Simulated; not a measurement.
Run report: BeF2 (charge −1), molecular dynamics

System: BeF2, charge −1, multiplicity 2.
Method: UKS revPBE-d4/6-31G*.

The geometry comes from this level: PBE-D4/def2-TZVPD. Figures and captions count atoms from 1; the log counts them from 0 in places.

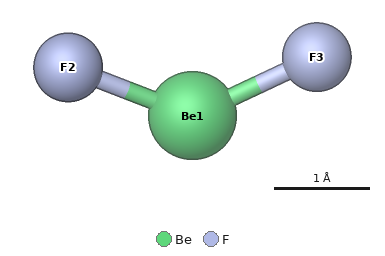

Figure 1. The structure as given in the input (ball-and-stick view, seen at an oblique angle; atoms are numbered from 1 in the order of the input). Sticks mark near contacts. Bond lengths as drawn: Be–F 1.45 Å.

Input
```yaml
crystal:
  periodic: [false, false, false]
  atoms:
    - {symbol: Be, position_ang: [-0.252650, -0.325298, -0.037755]}
    - {symbol: F, position_ang: [-0.472348, 0.745488, -0.996623]}
    - {symbol: F, position_ang: [0.724998, -0.420190, 1.034388]}
basis:
  gaussian: {orbitals: "6-31G*"}
total_charge: -1
magnetization: {spin_polarized: true, initial_magnetization: 1}
hamiltonian: {xc: {name: revPBE}, dispersion: d4}
md: {timestep: 0.5 fs, n_steps: 15, ensemble: nvt_langevin, temperature: 500, initial_velocities: maxwell_boltzmann, friction: 0.01, seed: 979}
scf: {omitted_lower_state_checks: [starts]}
```

Run as:
```bash
dft run in.yaml --threads 4 --pin off --events-out ev --progress --plain --max-ram 3916MiB
```

What the program printed
```
Functional definition: revPBE
  name "revPBE"
  cite "Zhang & Yang, Phys. Rev. Lett. 80, 890 (1998) doi:10.1103/PhysRevLett.80.890"
  cite "Perdew, Burke & Ernzerhof, Phys. Rev. Lett. 77, 3865 (1996) doi:10.1103/PhysRevLett.77.3865"
  parameter kappa = 1.245
  parameter beta = 0.06672455060314922
  exchange = pbe_x(kappa = kappa, mu = beta*pi^2/3)
  correlation = pbe_c(beta = beta)
these checks for a lower state are left out or cut short: starts
385 factors; their error is unknown
mean field evaluation 1: about -5833.5340 eV, gradient 2.7e1 eV
mean field evaluation 2: about -5829.5603 eV, gradient 4.7e1 eV
mean field evaluation 4: about -5835.9472 eV, gradient 2.6e-1 eV
mean field evaluation 8: about -5835.9219 eV, gradient 1.8e-3 eV
mean field -5835.92191994 eV, -214.4661748278 hartree, gradient 1.0e-5 eV, S^2 0.751129; 0 other end points of the search recorded, 0 dependent functions left out
the calculation of the forces begins
reference -5835.92195551 eV, -214.4661761350 hartree; 12, 11 occupied and 33, 34 virtual orbitals, 385 factors
md step     0: t =     0.00 fs  T =   333.3 K  F+E_penalty+E_count = -5836.02552819 eV  E_kin = 0.129260 eV  (24 SCF iters)
these checks for a lower state are left out or cut short: starts, cluster_reference, orbital_swaps, neighbouring_geometries, increment
385 factors; their error is unknown
mean field evaluation 16: about -5835.9478 eV, gradient 2.2e-1 eV
mean field -5835.92234776 eV, -214.4661905499 hartree, gradient 1.5e-5 eV, S^2 0.751130; 0 other end points of the search recorded, 0 dependent functions left out
[... from here on the field's lines of each further geometry are left out, up to the last ...]
md step     1: t =     0.50 fs  T =   340.2 K  F+E_penalty+E_count = -5836.02593910 eV  E_kin = 0.131933 eV  (29 SCF iters, 3 dispersion substeps)
md step     2: t =     1.00 fs  T =   330.6 K  F+E_penalty+E_count = -5836.02615762 eV  E_kin = 0.128211 eV  (30 SCF iters, 3 dispersion substeps)
md step     3: t =     1.50 fs  T =   302.5 K  F+E_penalty+E_count = -5836.02628404 eV  E_kin = 0.117301 eV  (30 SCF iters, 3 dispersion substeps)
md step     4: t =     2.00 fs  T =   316.3 K  F+E_penalty+E_count = -5836.02645996 eV  E_kin = 0.122669 eV  (30 SCF iters, 3 dispersion substeps)
md step     5: t =     2.50 fs  T =   313.1 K  F+E_penalty+E_count = -5836.02665343 eV  E_kin = 0.121414 eV  (31 SCF iters, 3 dispersion substeps)
md step     6: t =     3.00 fs  T =   300.3 K  F+E_penalty+E_count = -5836.02673406 eV  E_kin = 0.116460 eV  (23 SCF iters, 3 dispersion substeps)
md step     7: t =     3.50 fs  T =   301.7 K  F+E_penalty+E_count = -5836.02663987 eV  E_kin = 0.116979 eV  (23 SCF iters, 3 dispersion substeps)
md step     8: t =     4.00 fs  T =   297.5 K  F+E_penalty+E_count = -5836.02666418 eV  E_kin = 0.115383 eV  (23 SCF iters, 3 dispersion substeps)
md step     9: t =     4.50 fs  T =   276.5 K  F+E_penalty+E_count = -5836.02729417 eV  E_kin = 0.107234 eV  (23 SCF iters, 3 dispersion substeps)
md step    10: t =     5.00 fs  T =   261.7 K  F+E_penalty+E_count = -5836.02849723 eV  E_kin = 0.101501 eV  (23 SCF iters, 3 dispersion substeps)
md step    11: t =     5.50 fs  T =   285.9 K  F+E_penalty+E_count = -5836.03035939 eV  E_kin = 0.110862 eV  (23 SCF iters, 3 dispersion substeps)
md step    12: t =     6.00 fs  T =   274.9 K  F+E_penalty+E_count = -5836.03279816 eV  E_kin = 0.106608 eV  (23 SCF iters, 3 dispersion substeps)
md step    13: t =     6.50 fs  T =   312.1 K  F+E_penalty+E_count = -5836.03580441 eV  E_kin = 0.121014 eV  (23 SCF iters, 3 dispersion substeps)
md step    14: t =     7.00 fs  T =   325.6 K  F+E_penalty+E_count = -5836.03933708 eV  E_kin = 0.126248 eV  (23 SCF iters, 3 dispersion substeps)
the calculation of the forces begins
reference -5835.93985877 eV, -214.4668340678 hartree; 12, 11 occupied and 33, 34 virtual orbitals, 385 factors
these checks for a lower state are left out or cut short: starts
385 factors; their error is unknown
mean field evaluation 128: about -5835.9398 eV, gradient 2.5e-5 eV
mean field -5835.93982321 eV, -214.4668327610 hartree, gradient 2.5e-5 eV, S^2 0.751161; 0 other end points of the search recorded, 0 dependent functions left out
the calculation of the forces begins
reference -5835.93985877 eV, -214.4668340678 hartree; 12, 11 occupied and 33, 34 virtual orbitals, 385 factors
md step    15: t =     7.50 fs  T =   342.2 K  F+E_penalty+E_count = -5836.04288188 eV  E_kin = 0.132687 eV  (13 SCF iters, 3 dispersion substeps)
```

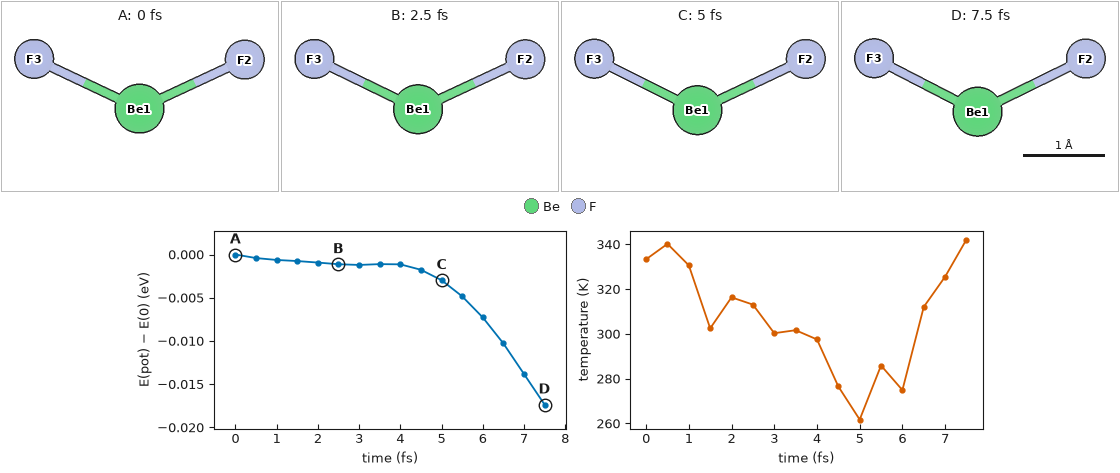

Figure 2. Frames of the molecular dynamics (ball-and-stick, seen on its broad side) above the curves, on which the letters mark them. The trajectory kept here has 16 frames over 7.5 fs. The temperature starts at 333 K, ranges from 262 to 342 K and averages 297 K over the second half. The potential energy ends 0.017 eV below its first value. After an unweighted best fit of the last frame on the first, the root-mean-square displacement is 0.03 Å.

```
Total energy: -5836.04291744 eV, -214.4706214040 hartree
Atom 0 at    -0.214453    -0.394275    -0.068844 Å, force    -0.591018     0.141851    -0.808754 eV/Å
Atom 1 at    -0.451456     0.760660    -1.012766 Å, force     0.275970    -0.386508     0.558361 eV/Å
Atom 2 at     0.697983    -0.406621     1.063134 Å, force     0.315049     0.244657     0.250394 eV/Å
Dipole moment:     0.266187     0.397347     0.103990 e Å
Checks for a lower state left out: starts
```

Trajectory as extended XYZ (Å, eV, eV/Å), 16 frames, from step=0 to step=15
```
3
Properties=species:S:1:pos:R:3:forces:R:3 step=0 time_fs=0.0 energy=-5836.02553 temperature=333.3
Be   -0.2526   -0.3253   -0.0378   -0.6449  -0.8303  -0.0964
F    -0.4723    0.7455   -0.9966    0.2142   0.5205  -0.1354
F     0.7250   -0.4202    1.0344    0.4307   0.3098   0.2318
3
Properties=species:S:1:pos:R:3:forces:R:3 step=1 time_fs=0.5 energy=-5836.02594 temperature=340.2
Be   -0.2478   -0.3299   -0.0381   -0.7171  -0.7400  -0.2506
F    -0.4721    0.7465   -0.9976    0.2267   0.4334  -0.0551
F     0.7223   -0.4191    1.0357    0.4903   0.3066   0.3057
3
Properties=species:S:1:pos:R:3:forces:R:3 step=2 time_fs=1.0 energy=-5836.02616 temperature=330.6
Be   -0.2434   -0.3347   -0.0384   -0.7794  -0.6507  -0.3935
F    -0.4716    0.7474   -0.9987    0.2381   0.3476   0.0214
F     0.7198   -0.4179    1.0372    0.5412   0.3031   0.3721
3
Properties=species:S:1:pos:R:3:forces:R:3 step=3 time_fs=1.5 energy=-5836.02628 temperature=302.5
Be   -0.2393   -0.3397   -0.0390   -0.8302  -0.5618  -0.5233
F    -0.4709    0.7482   -1.0000    0.2490   0.2620   0.0958
F     0.7176   -0.4168    1.0387    0.5811   0.2998   0.4276
3
Properties=species:S:1:pos:R:3:forces:R:3 step=4 time_fs=2.0 energy=-5836.02646 temperature=316.3
Be   -0.2360   -0.3450   -0.0398   -0.8698  -0.4694  -0.6421
F    -0.4701    0.7493   -1.0014    0.2600   0.1732   0.1707
F     0.7154   -0.4160    1.0402    0.6098   0.2963   0.4713
3
Properties=species:S:1:pos:R:3:forces:R:3 step=5 time_fs=2.5 energy=-5836.02665 temperature=313.1
Be   -0.2332   -0.3502   -0.0408   -0.8952  -0.3816  -0.7415
F    -0.4691    0.7506   -1.0030    0.2701   0.0884   0.2407
F     0.7131   -0.4154    1.0420    0.6251   0.2932   0.5008
3
Properties=species:S:1:pos:R:3:forces:R:3 step=6 time_fs=3.0 energy=-5836.02673 temperature=300.3
Be   -0.2304   -0.3550   -0.0423   -0.9078  -0.3035  -0.8196
F    -0.4678    0.7518   -1.0047    0.2791   0.0123   0.3031
F     0.7111   -0.4150    1.0439    0.6287   0.2912   0.5165
3
Properties=species:S:1:pos:R:3:forces:R:3 step=7 time_fs=3.5 energy=-5836.02664 temperature=301.7
Be   -0.2276   -0.3596   -0.0441   -0.9143  -0.2327  -0.8854
F    -0.4664    0.7531   -1.0066    0.2869  -0.0568   0.3587
F     0.7092   -0.4145    1.0458    0.6275   0.2895   0.5267
3
Properties=species:S:1:pos:R:3:forces:R:3 step=8 time_fs=4.0 energy=-5836.02666 temperature=297.5
Be   -0.2250   -0.3641   -0.0461   -0.9134  -0.1671  -0.9388
F    -0.4650    0.7541   -1.0085    0.2930  -0.1204   0.4083
F     0.7073   -0.4137    1.0477    0.6203   0.2875   0.5305
3
Properties=species:S:1:pos:R:3:forces:R:3 step=9 time_fs=4.5 energy=-5836.02729 temperature=276.5
Be   -0.2228   -0.3683   -0.0486   -0.8978  -0.1121  -0.9682
F    -0.4637    0.7551   -1.0101    0.2969  -0.1735   0.4483
F     0.7053   -0.4128    1.0498    0.6008   0.2856   0.5198
3
Properties=species:S:1:pos:R:3:forces:R:3 step=10 time_fs=5.0 energy=-5836.02850 temperature=261.7
Be   -0.2208   -0.3724   -0.0515   -0.8737  -0.0642  -0.9820
F    -0.4624    0.7563   -1.0112    0.2980  -0.2182   0.4791
F     0.7034   -0.4118    1.0517    0.5756   0.2824   0.5029
3
Properties=species:S:1:pos:R:3:forces:R:3 step=11 time_fs=5.5 energy=-5836.03036 temperature=285.9
Be   -0.2188   -0.3768   -0.0548   -0.8413  -0.0191  -0.9831
F    -0.4608    0.7573   -1.0117    0.2963  -0.2580   0.5029
F     0.7018   -0.4108    1.0534    0.5450   0.2771   0.4802
3
Properties=species:S:1:pos:R:3:forces:R:3 step=12 time_fs=6.0 energy=-5836.03280 temperature=274.9
Be   -0.2171   -0.3814   -0.0582   -0.7981   0.0234  -0.9679
F    -0.4589    0.7583   -1.0121    0.2931  -0.2942   0.5220
F     0.7003   -0.4099    1.0553    0.5051   0.2708   0.4459
3
Properties=species:S:1:pos:R:3:forces:R:3 step=13 time_fs=6.5 energy=-5836.03580 temperature=312.1
Be   -0.2158   -0.3858   -0.0617   -0.7412   0.0644  -0.9329
F    -0.4568    0.7591   -1.0123    0.2888  -0.3279   0.5379
F     0.6993   -0.4089    1.0576    0.4524   0.2635   0.3950
3
Properties=species:S:1:pos:R:3:forces:R:3 step=14 time_fs=7.0 energy=-5836.03934 temperature=325.6
Be   -0.2149   -0.3901   -0.0652   -0.6695   0.1051  -0.8772
F    -0.4542    0.7600   -1.0125    0.2830  -0.3597   0.5504
F     0.6986   -0.4078    1.0603    0.3865   0.2546   0.3268
3
Properties=species:S:1:pos:R:3:forces:R:3 step=15 time_fs=7.5 energy=-5836.04288 temperature=342.2
Be   -0.2145   -0.3943   -0.0688   -0.5910   0.1419  -0.8088
F    -0.4515    0.7607   -1.0128    0.2760  -0.3865   0.5584
F     0.6980   -0.4066    1.0631    0.3150   0.2447   0.2504
```

Key numbers

```tsv
quantity	value
outcome	finished
mean temperature over the second half	297 K
trajectory	15 steps, 7.5 fs
ensemble	nvt_langevin
temperature in the input	500 K
time step	0.5 fs
potential energy (last step)	−5836.0429 eV
mean-field energy (last step)	−5835.9399 eV
dispersion energy (last step)	−0.1031 eV
⟨S²⟩ (last step)	0.751
SCF solution under orbital rotations (last step)	stable
largest force (length of the vector) (last step)	1.012 eV/Å
hardware	4 threads of Arm Neoverse V1, 23 GiB of memory available, shared host
wall time	4.3 s (CPU time 15 s)
peak memory	0.23 GiB
```

Remarks

So short a trajectory is not equilibrated. The logged temperature at the start can lie below the typed one, since it is counted over all degrees of freedom. The temperature stays far from the 500 K of the thermostat over the second half: the run isn't equilibrated.
